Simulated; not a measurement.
**CaC2 (C2/m):H_i (+1), local modes and isotope shifts**

Which modes are local to H_i in CaC2 (C2/m), and how do they shift with mass?

Calculated with an electronic-structure code; plane-wave PAW DFT, PBEsol; finite-displacement force constants among the atoms nearest to a defect, the others at rest.

### Step 1. Set-up

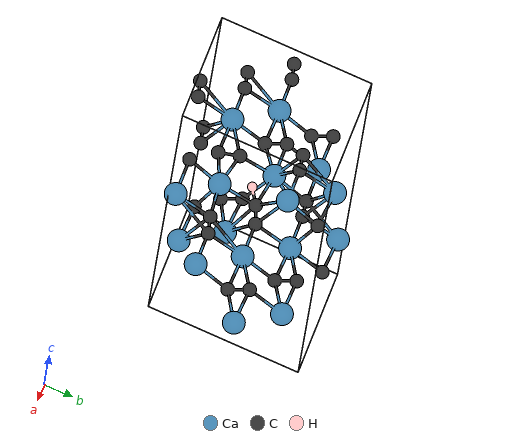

The starting structure, seen slightly off an axis (calcium blue, carbon dark grey, hydrogen pink).

The cell holds 49 atoms: 16 Ca, 32 C and 1 H. Its edges and angles: a = 12.181 Å, b = 9.385 Å, c = 12.181 Å, α = 99.2°, β = 143.9°, γ = 95.2°. It derives from CaC2 (space group C2/m). Nearest the centre at fractional (0.420, 0.736, 0.316): H49 at 0.85 Å, C44 at 1.10 Å, Ca4 at 1.81 Å, C38 at 2.28 Å, C22 at 2.50 Å, C18 at 2.63 Å, Ca2 at 2.98 Å, C39 at 2.99 Å. The cell carries charge +1.

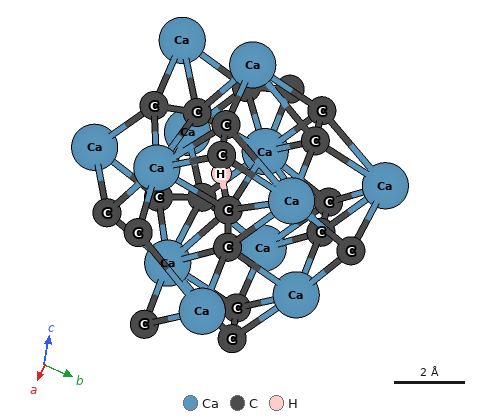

The atoms within 5 Å of the centre.

The cell's shortest repeat is 7.6 Å.

### Step 2. Vibrational modes, charge +1

Forces under small displacements give the force constants. A mode that lives on the defect needs only the atoms around it, at up to six displacements each.

The 14 atoms nearest to the defect's light atom are displaced in turn, the others stay at rest.

The choice cuts a shell of neighbours at 3.48 Å, so modes on the outermost atoms depend on the cut, which can also split degenerate modes.

Contents of phon.qp1.n14/input.yaml:

```yaml
crystal:
  lattice:
    - [-9.20572089, 3.77765578, 7.02506579]
    - [4.93589596, -3.77765578, 7.03119033]
    - [9.20572089, 3.77765578, -7.02506579]
  atoms:
    - { symbol: Ca, position: [0.12005398622, 0.03298055306, 0.39661037818] }
    - { symbol: Ca, position: [0.12464522121, 0.52169971936, 0.89581910246] }
    - { symbol: Ca, position: [0.37637996064, 0.27773409374, 0.89729543176] }
    - { symbol: Ca, position: [0.35829520607, 0.79554431438, 0.40623367946] }
    - { symbol: Ca, position: [0.62318276761, 0.03156955121, 0.89868850862] }
    - { symbol: Ca, position: [0.64040998344, 0.50432671313, 0.40684225603] }
    - { symbol: Ca, position: [0.8770093177, 0.27535880492, 0.39770313251] }
    - { symbol: Ca, position: [0.86992264907, 0.77714642652, 0.89276617001] }
    - { symbol: Ca, position: [0.12194204989, 0.2281230476, 0.09959510486] }
    - { symbol: Ca, position: [0.11666395488, 0.72239593627, 0.59691261759] }
    - { symbol: Ca, position: [0.36802281258, 0.47518480652, 0.59498096673] }
    - { symbol: Ca, position: [0.36811683267, 0.97404699929, 0.09367244919] }
    - { symbol: Ca, position: [0.62285368274, 0.22587286995, 0.60085234334] }
    - { symbol: Ca, position: [0.61742637326, 0.72357336584, 0.09179902903] }
    - { symbol: Ca, position: [0.86717642444, 0.4752665626, 0.09379190911] }
    - { symbol: Ca, position: [0.88165037384, 0.97648338302, 0.60779370492] }
    - { symbol: C, position: [0.03081136795, 0.07169784491, 0.53895777062] }
    - { symbol: C, position: [0.04319717703, 0.58058786492, 0.04874646106] }
    - { symbol: C, position: [0.28820207842, 0.32574225603, 0.04560111369] }
    - { symbol: C, position: [0.27240392354, 0.82645456229, 0.5380330589] }
    - { symbol: C, position: [0.53051150771, 0.07351438502, 0.03856007112] }
    - { symbol: C, position: [0.51301132213, 0.58191582377, 0.51560916813] }
    - { symbol: C, position: [0.79267416851, 0.31158442182, 0.54814674359] }
    - { symbol: C, position: [0.77887725943, 0.82592659819, 0.03550997749] }
    - { symbol: C, position: [0.21908306712, 0.18005493352, 0.96238410978] }
    - { symbol: C, position: [0.20850314038, 0.68076726215, 0.4592537438] }
    - { symbol: C, position: [0.47571687147, 0.43801422761, 0.46478162385] }
    - { symbol: C, position: [0.46267407891, 0.92774540138, 0.95660575141] }
    - { symbol: C, position: [0.71012040135, 0.16658184103, 0.45289909776] }
    - { symbol: C, position: [0.71315959422, 0.68049411957, 0.95296489755] }
    - { symbol: C, position: [0.96978458645, 0.43493865682, 0.96079342491] }
    - { symbol: C, position: [0.95635299499, 0.92577508715, 0.45313597867] }
    - { symbol: C, position: [0.02618871589, 0.25880670746, 0.22105824887] }
    - { symbol: C, position: [0.02783577598, 0.75230933852, 0.7257191091] }
    - { symbol: C, position: [0.27637932558, 0.00373344199, 0.22255240693] }
    - { symbol: C, position: [0.27643706001, 0.50454688652, 0.72211913419] }
    - { symbol: C, position: [0.5262289402, 0.25951732729, 0.72131275153] }
    - { symbol: C, position: [0.52088700293, 0.75356712833, 0.22194729338] }
    - { symbol: C, position: [0.77420281972, 0.00248318732, 0.72026407698] }
    - { symbol: C, position: [0.77195209657, 0.50578943343, 0.21651902834] }
    - { symbol: C, position: [0.22044981676, 0.49612124822, 0.77429289665] }
    - { symbol: C, position: [0.21642108577, 1.00273935861, 0.27122518005] }
    - { symbol: C, position: [0.46638512667, 0.24637591356, 0.7692396529] }
    - { symbol: C, position: [0.49603086106, 0.73139124179, 0.2997476722] }
    - { symbol: C, position: [0.7224426381, 0.49347599396, 0.27455870095] }
    - { symbol: C, position: [0.71177767127, 0.99740821579, 0.76625279565] }
    - { symbol: C, position: [0.96740917272, 0.24816528687, 0.27024486573] }
    - { symbol: C, position: [0.96478880553, 0.74026639722, 0.77051159669] }
    - { symbol: H, position: [0.50282631041, 0.6907757181, 0.38580225825] }
  host:
    repeats: [1, 1, 1]
    atoms:
      - { symbol: Ca, position: [0.12669103, 0.0263348, 0.39964377] }
      - { symbol: Ca, position: [0.12669103, 0.5263348, 0.89964377] }
      # ... 46 more atoms of the perfect host
total_charge: 1
basis:
  ecutwfc: 420
  xc_grid: 2
hamiltonian:
  xc: pbesol
kpoints:
  mp_grid: { grid: [1, 1, 1] }
scf:
  occupations: { method: fermi_dirac, width: 0.01 }
  max_iter: 100
output: {}
checkpoint:
  read: "../qp1.relax_smeared.run"
  write: "../phon.qp1.n14.run"
  compress: false
  write_wavefunctions: false
  write_every: 100000
phonons:
  supercell: [1, 1, 1]
  displaced_sites: [1, 3, 5, 7, 15, 17, 21, 26, 37, 38, 43, 45, 47, 48]
```

Run with:

```console
dft run input.yaml --threads 4 --pin off --max-ram 7536MiB --backend cpu --events-out ev --progress --plain --runs-dir out
```

Numbers of over 12 decimals in the logs are rounded to 6 here.

What it wrote:

```text
[... repeated set-up lines and file paths are left out, and long positions are rounded to six places ...]
Engine: dft, x86_64-unknown-linux-gnu
Pseudopotentials: kind: paw
Pseudopotential: Ca, paw, valence charge 10, recommended cutoff 420 eV (normal), Ca.paw
Pseudopotential: C, paw, valence charge 4, recommended cutoff 420 eV (normal), C.paw
Pseudopotential: H, paw, valence charge 1, recommended cutoff 420 eV (normal), H.paw
Functional definition: PBEsol
  exchange = pbesol_x
  correlation = pbesol_c
Crystal: 49 atoms, lattice volume = 751.014 Å³
Basis set: ecut = 420 eV, 14701 PW (Γ), exchange–correlation on 180×128×180 points (8 copies of the dense FFT grid, shifted against one another)
Bands: 193, of which v1, the nominal top of the filled ones, is band 144 counted from 1 (143 counted from 0)
Symmetry: 1 space group operations
k-points: 1
Non-local potential: Ca, projectors of the file, l = 0: 3, l = 1: 2, l = 2: 2
Non-local potential: C, projectors of the file, l = 0: 2, l = 1: 2, l = 2: 1
Non-local potential: H, projectors of the file, l = 0: 2, l = 1: 1
PAW form: soft (Blöchl's): semilocal exchange-correlation on the pseudo side does not see the compensation charge
PAW frozen core: Ca, regenerated for the run's functional, and the local potential with it (the file was generated under x = pbe(κ = 0.804, μ = 0.219515), c = pbe(β = 0.066725))
PAW frozen core: C, regenerated for the run's functional, and the local potential with it (the file was generated under x = pbe(κ = 0.804, μ = 0.219515), c = pbe(β = 0.066725))
PAW one-centre angular grid: Ca, 110 points (default); XC on 64 Gauss nodes
PAW one-centre angular grid: C, 110 points (default); XC on 64 Gauss nodes
PAW one-centre angular grid: H, 110 points (default); XC on 64 Gauss nodes
Initial density: read from a saved state, or passed on in memory by an earlier SCF of this step, an earlier step, the calling program or the single point that the run made first
Stability of the state it starts from, as read at its close in the unpolarized treatment: not read negative (Ritz values of 1 − χ₀K, real part plus size of imaginary part, from 1.1 to 1.6, by its mixing steps under no symmetry)
Initial wavefunctions: those read from a saved state, or passed on in memory by an earlier step or the calling program
Functional: x = pbesol(κ = 0.804, μ = 0.123457), c = pbesol(β = 0.046)
iter 1 solved again at ethr=1.31e-11 eV; its pass at ethr=3.10e-3 eV (dr2=3.78e-8 eV) is discarded
SCF iter   1: F=—  HF=-36611.910687 eV  |F-HF|=—  |Δ(HF+E_count)|=         —  Δρ=2.14e-6  dr2=3.78e-8  ethr=1.31e-11  ⟨swp⟩=2.0  Hψ=538  notcnv=0
preconditioner: auto → Resta (q_TF=auto, 2.325 Å⁻¹)  ε∞=3.1  [insulator: Δε(μ)=2.939 eV  Ē_g=14.827 eV  σ=0.010 eV  W_gap=1.00  n_scr=164 (ndim 8)  ℏωp=21.7 eV  f_vac=0.000  D(μ)=0.00/eV (n_scr^D=0)  ε∞_Penn≈3.1]
SCF iter   2: F=—  HF=-36611.910687 eV  |F-HF|=—  |Δ(HF+E_count)|=   1.62e-9  Δρ=1.16e-6  dr2=1.11e-8  ethr=1.31e-11  ⟨swp⟩=2.0  Hψ=258  notcnv=0
SCF iter   3: F=—  HF=-36611.910687 eV  |F-HF|=—  |Δ(HF+E_count)|=   2.42e-9  Δρ=6.56e-7  dr2=4.03e-9  ethr=3.84e-12  ⟨swp⟩=2.0  Hψ=273  notcnv=0
SCF iter   4: F=—  HF=-36611.910687 eV  |F-HF|=—  |Δ(HF+E_count)|=   1.45e-9  Δρ=1.23e-7  dr2=1.53e-10  ethr=1.40e-12  ⟨swp⟩=2.0  Hψ=320  notcnv=0
SCF iter   5: F=-36611.910687 eV  HF=-36611.910687 eV  |F-HF|=2.18e-11  |Δ(HF+E_count)|=  5.82e-11  Δρ=5.76e-8  dr2=3.48e-11  ethr=1.00e-12  ⟨swp⟩=4.0  Hψ=546  notcnv=0
SCF 1 converged in 5 iterations: F = -36611.910687 eV  dr2 = 3.48e-11
[...]
SCF 2 converged in 10 iterations: F = -36611.910567 eV  dr2 = 6.54e-13
[...]
SCF 3 converged in 6 iterations: F = -36611.910567 eV  dr2 = 2.01e-12
[...]
SCF 4 converged in 8 iterations: F = -36611.910679 eV  dr2 = 5.14e-12
[...]
SCF 5 converged in 6 iterations: F = -36611.910676 eV  dr2 = 1.56e-12
[...]
SCF 9 converged in 6 iterations: F = -36611.910666 eV  dr2 = 2.44e-12
[...]
SCF 10 converged in 9 iterations: F = -36611.910668 eV  dr2 = 7.27e-13
[...]
SCF 11 converged in 6 iterations: F = -36611.910667 eV  dr2 = 2.26e-12
[...]
SCF 12 converged in 9 iterations: F = -36611.910673 eV  dr2 = 2.13e-12
[...]
SCF 13 converged in 6 iterations: F = -36611.910667 eV  dr2 = 2.52e-12
[...]
SCF 14 converged in 10 iterations: F = -36611.910659 eV  dr2 = 9.60e-13
[...]
SCF 81 converged in 6 iterations: F = -36611.910548 eV  dr2 = 1.44e-12
[...]
SCF 82 converged in 8 iterations: F = -36611.910673 eV  dr2 = 5.18e-12
[...]
SCF 83 converged in 6 iterations: F = -36611.910684 eV  dr2 = 1.31e-12
[...]
SCF 84 converged in 9 iterations: F = -36611.910567 eV  dr2 = 4.53e-12
[...]
SCF 85 converged in 6 iterations: F = -36611.910573 eV  dr2 = 1.49e-12
SCF converged after 5 iterations
Free energy (F): -36611.910687 eV
Harris-Foulkes:  -36611.910687 eV  (|F-HF|=2.18e-11)
Internal energy: -36611.910687 eV  (E = F + TS)
E sigma→0 (E₀):  -36611.910687 eV
Fermi energy:    5.942012 eV
--- Per-component energies (eV) ---
  E_band       = -2371.914017
  E_kinetic    = 7217.655230
  E_local      = -15253.874934  (includes V_loc(G=0)·N_el)
  E_nonlocal   = 1933.829339
  E_hartree    = 4778.237782
  E_xc         = -3674.192720
  E_vxc        = -4587.955000  (∫ρ·V_xc dr)
  E_paw        = -16427.580866  (= ΣΔE_a)
  E_vpaw       = -1238.043148  (= ΣTr[D̂ρ^β])
  E_aug_tail   = -0.001060  (compensation charges beyond the density's cutoff)
  E_ewald      = -15188.559383
  E_core_change = 2.575925  (= ΣΔE_core)
  E_smearing   = -0.000000  (= −TS)
  E_closure    = -0.000000  (closes the sum)
  E_deformation_potential = 14.485380  (in the stress; not in F)
  Σ components = -36611.910687   (vs F -36611.910687, Δ=0.00e0)
--- Forces (eV/Å), atoms counted from 1 ---
  atom   1  Ca    -0.00019624     0.00092618    -0.00124395
  atom   2  Ca     0.00037893     0.00008299     0.00129884
  [... 1 atom left out ...]
  atom   4  Ca    -0.00229119    -0.00153641    -0.00279129
  [... 1 atom left out ...]
  atom   6  Ca     0.00090135    -0.00038959    -0.00021398
  [... 11 atoms left out ...]
  atom  18  C     -0.00003270     0.00054613    -0.00057504
  [... 3 atoms left out ...]
  atom  22  C     -0.00034100     0.00176570    -0.00249973
  [... 12 atoms left out ...]
  atom  35  C      0.00076225    -0.00003150     0.00021538
  [... 2 atoms left out ...]
  atom  38  C     -0.00287828    -0.00066198     0.00100297
  atom  39  C      0.00127284    -0.00041533    -0.00020239
  [... 4 atoms left out ...]
  atom  44  C      0.00001219    -0.00404058     0.00581927
  [... 4 atoms left out ...]
  atom  49  H      0.00289281     0.00364714    -0.00773922
  max |Σ_I F_I| component: 1.64e-6 eV/Å
--- Band table (eV) ---
  k-point 0: bands = ["-33.7987", "-33.6665", "-33.6155", "-33.6123", [... 185 left out ...] "11.5017", "11.5426", "11.5580", "11.5875"]
--- Phonons: 84 displaced members + reference (amplitude 0.0025 Å, Σ member SCF iterations 638) ---
  symmetry images taken by strict's conditions (phonons.symmetry_images: auto; settled by no image being taken that strict refuses)
  force constants formed among 14 of 49 sites (Ca 1, Ca 3, Ca 5, Ca 7, Ca 15, C 17, C 21, C 26, C 37, C 38, C 43, C 45, C 47, H 48); the other 35 at rest. The modes move the named sites alone.
  the frequencies, the zero-point energy and the sums are of the block with the acoustic sum rule laid on its rows. Row sums over every site: 8.4e-4 eV/Å² at the most
  transpose residual: 3.9e-4 eV/Å²
  largest component of a force at the reference: 7.7e-3 eV/Å on a named site, 2.1e-3 eV/Å on a site at rest
  frequencies among the named sites at Γ of the cell (cm⁻¹): 109.67 122.28 147.59 151.61 156.60 168.25 174.09 175.31 190.48 192.72 196.27 199.51 203.33 205.34 215.55 219.77 225.56 230.69 239.07 242.68 248.15 251.96 253.09 259.32 262.66 275.53 281.32 287.76 [...]
  unstable modes among the named sites: 0
  frequencies as built, with no sum rule (cm⁻¹): 109.67 122.32 147.60 151.61 156.60 168.25 174.09 175.31 190.47 192.72 196.27 199.51 203.33 205.33 215.55 219.77 225.55 230.69 239.07 242.68 248.15 251.96 253.09 259.32 262.66 275.54 281.32 287.76 289.82 293.36 [...]
  zero-point energy: 1.275874 eV/cell   skipped modes (ω ≤ 0): 0
  not written: the harmonic force-constant file, the file of eigenvectors (these modes' are written with the force constants), the density of states and the dispersion, which are of every site
```

Run time: 2.2 min. Hardware: 4 threads of Intel Xeon 6975P-C (Granite Rapids), shared host; peak memory 1.1 GiB; 8.2 min of CPU time.

In the SCF lines HF is the Harris–Foulkes energy and dr2 the Hartree energy of the density residual, in eV; the loop may stop once dr2 is under the threshold and the program's other checks hold. Hψ counts applications of the Hamiltonian.

Frequencies (cm⁻¹): 110, 122, 148, 152, 157, 168, 174, 175, 190, 193, 196, 200, 203, 205, 216, 220, 226, 231, 239, 243, 248, 252, 253, 259, 263, 276, 281, 288, 290, 293, 298, 303, 307, 327, 684, 1174, 1340, 1347, 1839, 1873, 1875, 2745.

The highest modes, neighbours within 0.3 cm⁻¹ together, with the atoms that hold the largest share of the mass-weighted motion:

```csv
mode (cm⁻¹),modes,mostly on,share
2745,1,H49,0.80
1875,1,2 C atoms,0.98
1873,1,2 C atoms,0.98
1839,1,2 C atoms,0.84
1347,1,C48,1.00
1340,1,C18,1.00
1174,1,H49,0.95
684,1,H49,0.76
327,1,3 C atoms,0.80
307,1,6 C atoms,0.86
303,1,6 C atoms,0.84
298,1,6 C atoms,0.82
```

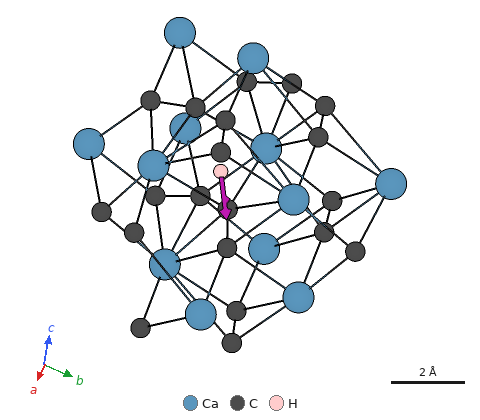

Displacements in the mode at 2745 cm⁻¹; arrows are exaggerated.

The same force constants with one atom's mass changed (harmonic; one of equivalent atoms and modes; a selection: the three modes with most weight on each atom were tried, and rows pass where the shift fits the atom's share). 0.113 u is the muon, whose zero-point motion makes the harmonic value poor.

```
atom  mass (u)  new mass (u)  mode (cm⁻¹)  with the new mass (cm⁻¹)  old over new
 C22    12.011        13.003         1875                      1839         1.020
 C44    12.011        13.003         1839                      1814         1.014
 C44    12.011        13.003          328                       324         1.011
 C22    12.011        13.003          328                       322         1.017
 C22    12.011        13.003          293                       291         1.009
 C44    12.011        13.003          122                       121         1.014
 C44    12.011        14.003         1839                      1791         1.026
 C44    12.011        14.003          328                       322         1.018
 C22    12.011        14.003          328                       318         1.029
 C22    12.011        14.003          293                       287         1.022
 C44    12.011        14.003          122                       119         1.029
 H49     1.008         0.113         1174                      3444         0.341
 H49     1.008         2.014         2745                      2227         1.233
 H49     1.008         2.014         1174                       850         1.380
 H49     1.008         2.014          684                       541         1.264
 H49     1.008         3.016         1174                       712         1.648
 H49     1.008         3.016          684                       487         1.404
```

### Step 3. Fewer atoms displaced

How many atoms must move for the mode to settle, and what does each cost?

The input phon.qp1.n1/input.yaml has the atoms of phon.qp1.n14/input.yaml; these sections differ:

```yaml
checkpoint:
  read: "../qp1.relax_smeared.run"
  write: "../phon.qp1.n1.run"
  compress: false
  write_wavefunctions: false
  write_every: 100000
phonons:
  supercell: [1, 1, 1]
  displaced_sites: [48]
```

What it wrote:

```text
[...]
Crystal: 49 atoms, lattice volume = 751.014 Å³
Basis set: ecut = 420 eV, 14701 PW (Γ), exchange–correlation on 180×128×180 points (8 copies of the dense FFT grid, shifted against one another)
Bands: 193, of which v1, the nominal top of the filled ones, is band 144 counted from 1 (143 counted from 0)
Symmetry: 1 space group operations
k-points: 1
[...]
--- Band table (eV) ---
[...]
force constants formed among 1 of 49 sites (H 48); the other 48 at rest. The modes move the named sites alone.
[...]
transpose residual: 1.5e-4 eV/Å²
[...]
frequencies among the named sites at Γ of the cell (cm⁻¹): 602.80 1151.11 2556.31
  unstable modes among the named sites: 0
  frequencies as built, with no sum rule (cm⁻¹): 602.85 1151.11 2556.30
  zero-point energy: 0.267200 eV/cell   skipped modes (ω ≤ 0): 0
[...]
[key lines of the parts left out:]
SCF converged after 5 iterations
Free energy (F): -36611.910687 eV
Fermi energy:    5.942012 eV
```

Run time: 13 s. Hardware: 4 threads; peak memory 0.98 GiB; 45 s of CPU time.

The three highest modes against the number of displaced atoms:

```
atoms      modes (cm⁻¹)     time
    1   2556, 1151, 603     13 s
    2  2722, 1302, 1154     23 s
    4  2722, 1338, 1303     45 s
    8  2745, 1875, 1839     82 s
   14  2745, 1875, 1873  2.2 min
```

### Step 4. Outcome

| Item | Value |
| --- | --- |
| atoms displaced | 14 |
| highest modes | 2745, 1875, 1873, 1839 cm⁻¹ |
| highest mode lies on | H49, share 0.80 |

What this shows: The highest mode among the displaced atoms lies at 2745 cm⁻¹, with a share of 0.80 on H49. More than 3 % above the host's highest zone-centre mode (1886 cm⁻¹, from a linear-response run of the host's unit cell, which may be at another functional or a lower cutoff, so it is good to some per cent) lie 2745 cm⁻¹ (H49). A mode above the host's spectrum can't spread into the crystal, and holding atoms can only lower the highest mode, so that one is local unless the host has higher modes off the zone centre. In the relaxed cell the nearest neighbours of H49 are C44 at 1.12 Å, C22 at 1.94 Å and Ca4 at 2.25 Å. Deuterium moves the 2745 cm⁻¹ mode to 2227 cm⁻¹, a ratio of 1.233 against √2 = 1.414 for a hydrogen on a fixed wall. These values are harmonic: anharmonicity lowers a free stretch of hydrogen by some per cent, and for hydrogen in a short hydrogen bond or a bridge it is much larger. The highest mode is within 1 % of its last value from 2 atoms on, at 23 s against 2.2 min. Limits: harmonic modes at zero temperature, the far atoms held, one cell of 49 atoms sampled at the zone centre, and PBEsol's own bond lengths, which move frequencies by a few per cent.

[Logs are printed without paths, hosts, clocks, repeated set-up lines and the standing remarks that a program may print on its own settings, such as how far it seeks lower states.]

[Hosts, paths, dates, database ids (printed as entryN), source tags and the programs' standing remarks are cut or masked in the printed files.]

[For some hosts the program warned that the k-mesh of the response run may be too coarse for force constants and the static dielectric constant; such warnings are not shown here.]
